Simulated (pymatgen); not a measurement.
# Powder pattern of LaTe₂

LaTe₂ is tetragonal, space group P4/nmm (No. 129). This is a computed pattern, not a measured one: kinematic neutron intensities for neutrons of 2.52 Å from 0° to 80°, with the atoms at rest, nuclear scattering alone. Lines under 0.5 % of the strongest are left out.

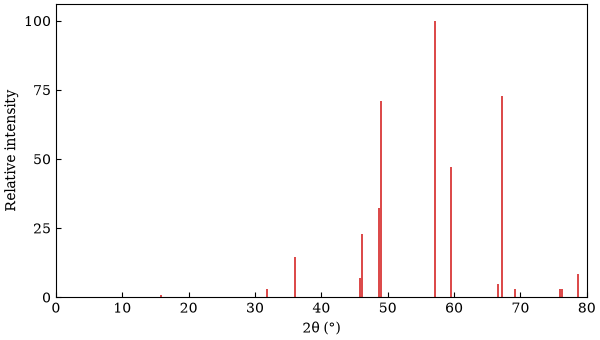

**Where would the line at 48.98° stand with neutrons of 1.54 Å?** The spacing stays at 3.040 Å, so sin θ = 1.54 / (2 × 3.040) = 0.2533 and 2θ = 29.3°.

**(200) stands at 67.16° and (003) at 48.65°. What are a and c of this tetragonal cell?** (200) gives a = d√(h² + k²) = 2.278 × 2.000 = 4.56 Å; (003) gives c = 3d = 3 × 3.059 = 9.18 Å.

**Which spacing of lattice planes gives the strongest line?** d = λ / (2 sin θ) = 2.5200 / (2 × sin 28.550°) = 2.636 Å; the planes are (112).

Cost of the run (pymatgen, neutron powder pattern, LaTe2): 1.4 s of wall time on 1 thread of Arm Neoverse V1, shared host.
